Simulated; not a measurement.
# BCl2 (doublet): a spread of methods, bases and active spaces at distance B1–Cl2 = 1.720 Å

What do other methods, bases and active spaces give for BCl2 (doublet) at this geometry, and how long do they take?

Computed with an electronic-structure code, Gaussian basis. Level: the settings change from run to run.

## 1. The geometry

The geometry derives from a PBE0/def2-TZVP stationary point (not a proven minimum). One bond is set to the value named and the two fragments are kept rigid.

3 atoms, charge 0, spin multiplicity 2.

Atoms are counted from 1 here; the program's logs count them from 0.

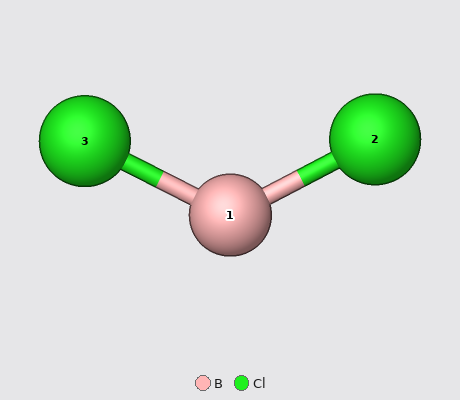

The structure; boron pink, chlorine green; atoms are numbered from 1 in the order of the file.

## 2. CASSCF(17,9)/STO-3G

The input, in.yaml:

```yaml
crystal:
  periodic: [false, false, false]
  atoms:
    - {symbol: B, position_ang: [0.000000, -0.684100, 0.000000]}
    - {symbol: Cl, position_ang: [0.000000, 0.104304, -1.528646]}
    - {symbol: Cl, position_ang: [0.000000, 0.104304, 1.528646]}
basis:
  gaussian: {orbitals: STO-3G}
magnetization: {spin_polarized: false, initial_magnetization: 1}
correlation: {active_space: {window: {electrons: 17, orbitals: 9}}}
scf: {lower_state_search: full}
```

Launch:

```bash
dft run in.yaml --threads 1 --pin off --events-out ev --progress --plain --max-ram 2393MiB
```

Standard output:

```text
Functional definition: HF
  name "HF"
  cite "Fock, Z. Phys. 61, 126 (1930) doi:10.1007/BF01340294"
  parent pbe
  exchange = exact_x
  correlation = 0
256 factors; integrals over basis functions are off by at most 3.2e-5 eV
mean field evaluation 1: about -25400.2853 eV, gradient 1.9e1 eV
mean field evaluation 2: about -25400.3239 eV, gradient 1.9e1 eV
mean field evaluation 4: about -25402.6411 eV, gradient 1.5e0 eV
mean field evaluation 8: about -25402.6636 eV, gradient 4.2e-4 eV
mean field evaluation 16: about -25335.2948 eV, gradient 1.3e2 eV
mean field evaluation 32: about -25354.5390 eV, gradient 1.3e2 eV
mean field evaluation 64: about -25402.6636 eV, gradient 2.2e-5 eV
mean field evaluation 96: about -25402.6268 eV, gradient 5.3e-2 eV
mean field -25402.66356698 eV, -933.5306675426 hartree, gradient 1.4e-6 eV, S^2 0.750000; 7 other end points of the search recorded, 0 dependent functions left out
reference -25402.66356698 eV, -933.5306675426 hartree; 20, 19 occupied and 3, 4 virtual orbitals, 256 factors
state -25402.66356698 eV, -933.5306675426 hartree
Total energy: -25402.66356698 eV, -933.5306675426 hartree
```

Wall time 0.36 s (1 thread of Arm Neoverse V1, shared host).

From the report: 9 determinants; active occupations 2.00, 2.00, 2.00, 2.00, 2.00, 2.00, 2.00, 2.00, 1.00. With so small a space the active step adds no correlation: the energy is the mean field's.

## 3. CASSCF(7,4)/cc-pVDZ

Changes to in.yaml since step 2:

```diff
@@ -7,5 +7,4 @@
 basis:
-  gaussian: {orbitals: STO-3G}
+  gaussian: {orbitals: cc-pVDZ}
 magnetization: {spin_polarized: false, initial_magnetization: 1}
-correlation: {active_space: {window: {electrons: 17, orbitals: 9}}}
-scf: {lower_state_search: full}
+correlation: {active_space: {window: {electrons: 7, orbitals: 4}}}
```

The command is unchanged.

Standard output:

```text
Functional definition: HF
  name "HF"
  cite "Fock, Z. Phys. 61, 126 (1930) doi:10.1007/BF01340294"
  parent pbe
  exchange = exact_x
  correlation = 0
521 factors; integrals over basis functions are off by at most 1.0e-3 eV
mean field evaluation 1: about -25678.3495 eV, gradient 1.4e1 eV
mean field evaluation 2: about -25678.4087 eV, gradient 1.4e1 eV
mean field evaluation 4: about -25679.6698 eV, gradient 2.1e0 eV
mean field evaluation 8: about -25679.7217 eV, gradient 9.5e-2 eV
mean field -25679.72177801 eV, -943.7123690011 hartree, gradient 3.0e-6 eV, S^2 0.750000; 0 other end points of the search recorded, 0 dependent functions left out
reference -25679.72177801 eV, -943.7123690011 hartree; 20, 19 occupied and 30, 31 virtual orbitals, 521 factors
state -25679.72177801 eV, -943.7123690011 hartree
Total energy: -25679.72177801 eV, -943.7123690011 hartree
```

Wall time 0.72 s (1 thread of Arm Neoverse V1, shared host).

From the report: 4 determinants; active occupations 2.00, 2.00, 2.00, 1.00. With so small a space the active step adds no correlation: the energy is the mean field's.

## 4. NEVPT4(SD)(3,5)/STO-3G

Changes to in.yaml since step 3:

```diff
@@ -7,4 +7,4 @@
 basis:
-  gaussian: {orbitals: cc-pVDZ}
+  gaussian: {orbitals: STO-3G}
 magnetization: {spin_polarized: false, initial_magnetization: 1}
-correlation: {active_space: {window: {electrons: 7, orbitals: 4}}}
+correlation: {method: fic_nevpt4_sd, electrons: outside_noble_gas, active_space: {window: {electrons: 3, orbitals: 5}}}
```

Launched as before.

Standard output:

```text
Functional definition: HF
  name "HF"
  cite "Fock, Z. Phys. 61, 126 (1930) doi:10.1007/BF01340294"
  parent pbe
  exchange = exact_x
  correlation = 0
256 factors; integrals over basis functions are off by at most 3.2e-5 eV
mean field evaluation 1: about -25400.2853 eV, gradient 1.9e1 eV
mean field evaluation 2: about -25400.3239 eV, gradient 1.9e1 eV
mean field evaluation 4: about -25402.6411 eV, gradient 1.5e0 eV
mean field evaluation 8: about -25402.6636 eV, gradient 4.2e-4 eV
mean field -25402.66356698 eV, -933.5306675426 hartree, gradient 1.4e-6 eV, S^2 0.750000; 0 other end points of the search recorded, 0 dependent functions left out
reference -25402.66356698 eV, -933.5306675426 hartree; 20, 19 occupied and 3, 4 virtual orbitals, 256 factors
state -25402.96004950 eV, -933.5415630743 hartree
state -25402.96004950 eV, -933.5415630743 hartree; corrected -25404.03839666 eV, -933.5811916016 hartree
Total energy: -25404.03839666 eV, -933.5811916016 hartree
```

Run time: 0.75 s. Hardware: 1 thread of Arm Neoverse V1, shared host.

From the report: 28 determinants; active occupations 1.99, 1.00, 0.01, 0.00, 0.00.

## 5. CISDT/STO-3G

The input, in.yaml:

```yaml
crystal:
  periodic: [false, false, false]
  atoms:
    - {symbol: B, position_ang: [0.000000, -0.684100, 0.000000]}
    - {symbol: Cl, position_ang: [0.000000, 0.104304, -1.528646]}
    - {symbol: Cl, position_ang: [0.000000, 0.104304, 1.528646]}
basis:
  gaussian: {orbitals: STO-3G, fitting: {mean_field: def2-universal-jkfit}}
magnetization: {spin_polarized: false, initial_magnetization: 1}
correlation: {active_space: {ras: {orbitals: [8, 1, 3], electrons: 17, max_holes: 3, max_particles: 3}, fixed_orbitals: true}}
```

The command is unchanged.

Standard output:

```text
Functional definition: HF
  name "HF"
  cite "Fock, Z. Phys. 61, 126 (1930) doi:10.1007/BF01340294"
  parent pbe
  exchange = exact_x
  correlation = 0
331 factors; integrals over basis functions are off by at most 9.1e-3 eV
mean field evaluation 1: about -25400.3405 eV, gradient 1.9e1 eV
mean field evaluation 2: about -25402.3557 eV, gradient 6.2e0 eV
mean field evaluation 4: about -25402.6794 eV, gradient 1.7e-1 eV
mean field evaluation 8: about -25402.6800 eV, gradient 1.5e-6 eV
mean field -25402.68004330 eV, -933.5312730364 hartree, gradient 1.5e-6 eV, S^2 0.750000; 0 other end points of the search recorded, 0 dependent functions left out
reference -25402.68004330 eV, -933.5312730364 hartree; 20, 19 occupied and 3, 4 virtual orbitals, 331 factors
state -25404.13799814 eV, -933.5848518886 hartree
Total energy: -25404.13799814 eV, -933.5848518886 hartree
```

Run time: 0.6 s. Hardware: 1 thread of Arm Neoverse V1, shared host.

From the report: 3,054 determinants.

## 6. CCSD(T) on UHF/cc-pVDZ

The input, in.yaml:

```yaml
crystal:
  periodic: [false, false, false]
  atoms:
    - {symbol: B, position_ang: [0.000000, -0.684100, 0.000000]}
    - {symbol: Cl, position_ang: [0.000000, 0.104304, -1.528646]}
    - {symbol: Cl, position_ang: [0.000000, 0.104304, 1.528646]}
basis:
  gaussian: {orbitals: cc-pVDZ}
magnetization: {spin_polarized: true, initial_magnetization: 1}
correlation: {method: ccsd_t, electrons: outside_noble_gas}
accuracy: high
```

Same command.

Standard output, shortened:

```text
Functional definition: HF
  name "HF"
  cite "Fock, Z. Phys. 61, 126 (1930) doi:10.1007/BF01340294"
  parent pbe
[...]
1053 factors; integrals over basis functions are off by at most 3.4e-9 eV
[...]
mean field -25679.76375757 eV, -943.7139117216 hartree, gradient 2.7e-8 eV, S^2 0.754715; 1 other end points of the search recorded, 0 dependent functions left out
determinant -25679.76375757 eV, -943.7139117216 hartree, with singles and doubles -25689.45620063 eV, -944.0701024343 hartree
determinant -25677.12224266 eV, -943.6168378392 hartree, with singles and doubles -25686.97947068 eV, -943.9790842873 hartree
11 core orbitals not correlated: weight in the atoms' cores, before any rotation towards them, 1.000 or more for the frozen orbitals, at most 0.000 for the correlated occupied ones
reference -25679.76375757 eV, -943.7139117216 hartree; 9, 8 occupied and 30, 31 virtual orbitals, 1053 factors
second order -8.93664279 eV of doubles, -0.00000000 eV of singles
cycle   1  -9.69267096 eV  change   -2.3e-4 eV  update   4.4e-4
[...]
cycle  16  -9.69281378 eV  change   6.9e-10 eV  update  7.2e-10
perturbative correction -0.26321177 eV, -0.0096728542 hartree
Total energy: -25689.71978312 eV, -944.0797889124 hartree
```

It took 5 s on 1 thread of Arm Neoverse V1, shared host.

From the report: ⟨S²⟩ of the determinant 0.755 (pure doublet: 0.75); correlation -9.9560 eV; T1 0.015; largest double amplitude 0.03.

## 7. CCSDT(Q) on UHF/STO-3G

Changes to in.yaml since step 6:

```diff
@@ -7,5 +7,7 @@
 basis:
-  gaussian: {orbitals: cc-pVDZ}
+  gaussian: {orbitals: STO-3G}
 magnetization: {spin_polarized: true, initial_magnetization: 1}
-correlation: {method: ccsd_t, electrons: outside_noble_gas}
-accuracy: high
+hamiltonian: {pseudopotentials: {relativity: none}}
+correlation: {method: ccsdt_q, electrons: outside_noble_gas}
+scf: {lower_state_search: off}
+output: {forces: true}
```

Launched as before.

Standard output, shortened:

```text
Functional definition: HF
  name "HF"
  cite "Fock, Z. Phys. 61, 126 (1930) doi:10.1007/BF01340294"
  parent pbe
[...]
391 factors; integrals over basis functions are off by at most 3.1e-8 eV
[...]
mean field -25402.68243989 eV, -933.5313611092 hartree, gradient 2.5e-6 eV, S^2 0.753680; 0 other end points of the search recorded, 0 dependent functions left out
11 core orbitals not correlated: weight in the atoms' cores, before any rotation towards them, 1.000 or more for the frozen orbitals, at most 0.000 for the correlated occupied ones
reference -25402.68243989 eV, -933.5313611092 hartree; 9, 8 occupied and 3, 4 virtual orbitals, 391 factors
second order -1.10666729 eV of doubles, -0.00000000 eV of singles
cycle   1  -1.23355943 eV  change   -1.3e-1 eV  update   6.9e-2
[...]
cycle  14  -1.46625573 eV  change   -1.2e-6 eV  update   8.5e-7
perturbative correction 0.00185003 eV, 0.0000679873 hartree
[...]
Total energy: -25404.14684559 eV, -933.5851770263 hartree
Atom 0 at     0.000000    -0.684100     0.000000 Å, force    -0.000000    -1.793038    -0.000000 eV/Å
Atom 1 at     0.000000     0.104304    -1.528646 Å, force    -0.000000     0.896519    -1.670928 eV/Å
Atom 2 at     0.000000     0.104304     1.528646 Å, force     0.000000     0.896519     1.670928 eV/Å
Dipole moment:     0.000000    -0.137119    -0.000000 e Å
Checks for a lower state left out: starts, cluster_reference, orbital_swaps, neighbouring_geometries, increment
```

Wall time 13 s (1 thread of Arm Neoverse V1, shared host); peak memory 0.31 GiB.

From the report: ⟨S²⟩ of the determinant 0.754 (pure doublet: 0.75); correlation -1.4644 eV; T1 0.013; largest double amplitude 0.05.

## 8. The runs in one table

Where basis and cores are those of an earlier UCCSDT(Q)/cc-pVDZ run (-25689.7643 eV), and the state is the same kind, the miss against it is given.

| level | correlated | functions | energy (eV) | from UCCSDT(Q) (meV) | time |
| --- | --- | --- | --- | --- | --- |
| CASSCF(17,9)/STO-3G |  | 23 | -25402.6636 |  | 0.36 s |
| CASSCF(7,4)/cc-pVDZ |  | 50 | -25679.7218 | 10042.5 | 0.72 s |
| NEVPT4(SD)(3,5)/STO-3G | outside noble gas | 23 | -25404.0384 |  | 0.75 s |
| CISDT/STO-3G | valence | 23 | -25404.1380 |  | 0.6 s |
| CCSD(T) on UHF/cc-pVDZ | outside noble gas | 50 | -25689.7198 | 44.5 | 5 s |
| CCSDT(Q) on UHF/STO-3G | outside noble gas | 23 | -25404.1468 |  | 13 s |

## 9. Outcome

| quantity | value |
| --- | --- |
| runs | 6 |
| quickest | CASSCF(17,9)/STO-3G, 0.36 s |
| slowest | CCSDT(Q) on UHF/STO-3G, 13 s |

What this shows: Total energies in different bases, with other cores or another treatment of relativity can't be set against each other. CCSDT(Q) on UHF/STO-3G took 35 times as long as CASSCF(17,9)/STO-3G; the jobs differ in more than the method. Hartree-Fock, CASSCF and CASCI lack dynamic correlation by design, so their misses are mostly that.
